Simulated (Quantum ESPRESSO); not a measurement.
# CaF2 (Fluorite): phonons by level of theory, part 2 of 2

How much do the vibrations of CaF2 (Fluorite) move from one level of theory to another?

Quantum ESPRESSO 7.5; DFT LDA, scalar-relativistic, plane waves, PseudoDojo norm-conserving pseudopotentials.

So far. Step 11 (Zone-centre analysis, PBE, PseudoDojo NC): With PBE and PseudoDojo NC the highest optical mode lies at 307 cm⁻¹, -9.7 % from the first level, in a cell 10.7 % larger. Step 14 (Modes along a direction of q (0 0 1)): The field moves one mode, from 229 to 450 cm⁻¹; the others stay.

### 17. Zone-centre response, PBEsol, PseudoDojo NC

It starts from a fresh copy of the ground state of step 16.

ph.in reads:

```
phonons
 &inputph
    prefix='x',
    outdir='./tmp',
    fildyn='g.dyn',
    tr2_ph=1.0d-18,
    epsil=.true.,
 /
0.000000000000 0.000000000000 0.000000000000
```

Command:

```console
OMP_NUM_THREADS=1 mpirun -n 4 ph.x -nk 4 -in ph.in > ph.out
```

Wall time 2.4 min (4 MPI ranks of Arm Neoverse V1, shared host); 9.7 min of CPU time.

This step gave:

* miss of the charge sum rule: 8.30e-4 e
* largest acoustic frequency at the zone centre before the sum rule: -14.13 cm⁻¹
* highest optical zone-centre mode (no LO-TO term): 319.7 cm⁻¹
* lowest optical zone-centre mode: 249.8 cm⁻¹
* mean high-frequency dielectric constant: 2.317
* largest Born charge in size (third of the trace): 2.376 e

Born charge (rows field, columns displacement), before the sum rule (e), principal values of the symmetric part by kind of site:

```
atom  atoms with these values    low  middle   high   mean
 Ca1                        1   2.38    2.38   2.38   2.38
  F2                        2  -1.19   -1.19  -1.19  -1.19
```

In full for F2:

```
-1.19  0.00  0.00
 0.00 -1.19  0.00
 0.00  0.00 -1.19
```

The acoustic modes at Γ come out as far as 14.1 cm⁻¹ from zero, where they should vanish, a sizeable error of basis and grid or of the response kernel of this functional; the Born charges miss their sum rule by 8.3e-4 e, which is good.

### 18. Modes with the sum rule, PBEsol, PseudoDojo NC

dynmat.in reads:

```
 &input
    fildyn='g.dyn',
    asr='simple',
    fileig='dynmat.eig',
    lperm=.true.,
 /
```

Command:

```console
dynmat.x -in dynmat.in > dynmat.out
```

Wall time 0.44 s (1 thread).

Numbers from this step:

* highest optical zone-centre mode (no LO-TO term): 319.8 cm⁻¹
* lowest optical zone-centre mode: 250.2 cm⁻¹
* mean static dielectric constant: 8.048

Unit eigenvectors of the mass-weighted matrix after the sum rule; no LO-TO term. Modes at Γ, with each element's share of the kinetic energy:

```csv
mode,frequency (cm⁻¹),symmetry,Ca %,F %
1,0.0,acoustic,51,49
2,0.0,acoustic,51,49
3,0.0,acoustic,51,49
4,250.2,T1u,49,51
5,250.2,T1u,49,51
6,250.2,T1u,49,51
7,319.8,T2g,0,100
8,319.8,T2g,0,100
9,319.8,T2g,0,100
```

With PBEsol and PseudoDojo NC the highest optical mode lies at 320 cm⁻¹, -5.8 % from the first level, in a cell 5.4 % larger.

### 19. A frozen mode, PBEsol, PseudoDojo NC

frozen.in reads:

```
 &control
    calculation='scf',
    prefix='x',
    outdir='./tmp',
    pseudo_dir='./pseudo',
    tprnfor=.true.,
 /
 &system
    ibrav=0,
    nat=3,
    ntyp=2,
    ecutwfc=84.0,
    occupations='fixed',
    nbnd=14,
 /
 &electrons
    conv_thr=1.0d-11,
    mixing_beta=0.7,
    electron_maxstep=100,
 /
ATOMIC_SPECIES
 Ca     40.0780  Ca.upf
 F      18.9984  F.upf
CELL_PARAMETERS angstrom
     0.000000000    2.707159159    2.707159159
     2.707159159    0.000000000    2.707159159
     2.707159159    2.707159159    0.000000000
ATOMIC_POSITIONS crystal
 Ca     0.000000000   0.000000000   0.000000000
 F      0.251079252   0.248920748   0.254461612
 F      0.748920748   0.751079252   0.745538388
K_POINTS automatic
 6 6 6 0 0 0
```

Command:

```console
OMP_NUM_THREADS=1 mpirun -n 4 pw.x -nk 4 -in frozen.in > frozen.out
```

It took 35 s on 4 MPI ranks; 2.4 min of CPU time.

This step gave:

| Quantity | Value |
| --- | --- |
| gap on the k-mesh | 7.293 eV |
| frequency from the forces | 319.9 cm⁻¹ |
| frequency from linear response | 319.8 cm⁻¹ |

The forces give 319.9 cm⁻¹ against 319.8 cm⁻¹ from linear response after the sum rule.

### 20. Check by a frozen phonon, PBEsol, PseudoDojo NC

frozen.in: that of step 19 with these lines changed.

```diff
@@ -28,5 +28,5 @@
 ATOMIC_POSITIONS crystal
- Ca     0.000000000   0.000000000   0.000000000
- F      0.251079252   0.248920748   0.254461612
- F      0.748920748   0.751079252   0.745538388
+ Ca     0.002516386  -0.002516386   0.002736447
+ F      0.247345596   0.252654404   0.247113541
+ F      0.747345596   0.752654404   0.747113541
 K_POINTS automatic
```

Wall time 23 s (4 MPI ranks); 92 s of CPU time.

Read from the output:

```
gap on the k-mesh              : 7.295 eV
frequency from the forces      : 250.2 cm⁻¹
frequency from linear response : 250.2 cm⁻¹
```

The forces give 250.2 cm⁻¹ against 250.2 cm⁻¹ from linear response after the sum rule and 249.8 cm⁻¹ before it.

### 21. The LO-TO splitting (0 0 1)

dynmat.in reads:

```
 &input
    fildyn='g.dyn',
    asr='simple',
    fileig='dynmat.eig',
    q(1)=0.0,
    q(2)=0.0,
    q(3)=1.0,
 /
```

Command:

```console
dynmat.x -in dynmat.in > dynmat.out
```

Elapsed: 0.44 s, on 1 thread.

Numbers from this step:

| Property | Result |
| --- | --- |
| highest mode moved by the LO-TO term | 466.3 cm⁻¹ |

Zone-centre frequencies as printed; negative means imaginary. Modes:

```csv
mode,frequency (cm⁻¹)
1,0
2,0
3,0
4,250.2
5,250.2
6,319.8
7,319.8
8,319.8
9,466.3
```

The field moves one mode, from 250 to 466 cm⁻¹; the others stay.

### 22. The ladder

Simple sum rule. Levels:

| functional | potentials | ecutwfc (Ry) | k mesh | volume (Å³/atom) | pressure (GPa) | gap (eV) | optical mode 1 (cm⁻¹) | optical mode 2 (cm⁻¹) | optical mode 3 (cm⁻¹) | optical mode 4 (cm⁻¹) | optical mode 5 (cm⁻¹) | optical mode 6 (cm⁻¹) | mean ε∞ | CPU time (s) |
| --- | --- | --- | --- | --- | --- | --- | --- | --- | --- | --- | --- | --- | --- | --- |
| LDA | PseudoDojo norm-conserving | 84 | 6x6x6 | 12.55 | -0.01 | 7.427 | 278.8 | 278.8 | 278.8 | 339.6 | 339.6 | 339.6 | 2.364 | 585.1 |
| PBE | PseudoDojo norm-conserving | 84 | 6x6x6 | 13.89 | 0 | 7.195 | 229.3 | 229.3 | 229.3 | 306.5 | 306.5 | 306.5 | 2.257 | 618 |
| PBEsol | PseudoDojo norm-conserving | 84 | 6x6x6 | 13.23 | 0 | 7.297 | 250.2 | 250.2 | 250.2 | 319.8 | 319.8 | 319.8 | 2.317 | 609.7 |

### 23. Summary of results

| Quantity | Value |
| --- | --- |
| space group after relaxation | Fm-3m |
| volume per atom | 12.6 Å³ |
| gap on the k-mesh | 7.43 eV |
| highest optical zone-centre mode (no LO-TO term) | 339.6 cm⁻¹ |
| lowest optical zone-centre mode | 278.8 cm⁻¹ |
| highest mode moved by the LO-TO term | 488.4 cm⁻¹ |
| mean high-frequency dielectric constant | 2.36 |
| largest Born charge in size (third of the trace) | 2.38 e |
| mean static dielectric constant | 7.25 |
| imaginary optical modes at the zone centre, first level (no q mesh in this session) | none |
| highest listed optical mode, LDA with PseudoDojo NC | 339.6 cm⁻¹ |
| highest listed optical mode, PBE with PseudoDojo NC | 306.5 cm⁻¹ |
| highest listed optical mode, PBEsol with PseudoDojo NC | 319.8 cm⁻¹ |

**Reading.** Counted from their means, the levels span 10.2 % in volume and 10.3 % in the highest listed mode. Levels with a larger cell give a softer mode. At the LDA level the optical modes of CaF2 (Fluorite) at the zone centre (no LO-TO term) run from 279 to 340 cm⁻¹. Along the directions run, the highest mode that the macroscopic field moves lies at 488 cm⁻¹. Lattice motion raises the mean dielectric constant from 2.364 to 7.253. The Born charge of Ca is 2.382 e against a formal charge of +2, somewhat above it. Of the 6 optical modes, 3 are infrared active alone and 3 are Raman active alone; inversion symmetry keeps the two sets apart. These are harmonic frequencies at zero temperature: anharmonic shifts and linewidths and thermal expansion are left out.

Comparison with the measured values:

```
                                       quantity  measured  LDA PseudoDojo norm-conserving, Quantum ESPRESSO  PBE PseudoDojo norm-conserving, Quantum ESPRESSO  PBEsol PseudoDojo norm-conserving, Quantum ESPRESSO
static dielectric constant (mean of the tensor)     6.505                                    7.25 (+11.5 %)                                    8.69 (+33.6 %)                                       8.05 (+23.7 %)
```

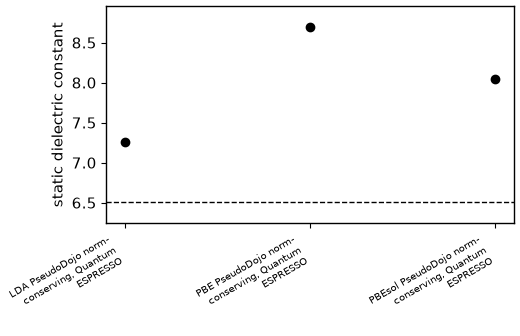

The static dielectric constant by level; the dashed line is the measured value.

Measured values from arxiv:1209.0110 (2012).

How well it matches: The static dielectric constant is off by +11.5 % at LDA PseudoDojo norm-conserving, Quantum ESPRESSO: fair agreement. The grades are ours: good and fair within 10 and 25 % for the static dielectric constant. Zero-point motion and thermal expansion (measured at up to 81 K) are not in the computed static dielectric constant.

[Host names and launcher messages were left out of these logs when they were recorded.]

[Logs are printed without paths, hosts, clocks, repeated set-up lines and the standing remarks that a program may print on its own settings, such as how far it seeks lower states.]

[Hosts, paths, dates, database ids (printed as entryN), source tags and the programs' standing remarks are cut or masked in the printed files.]
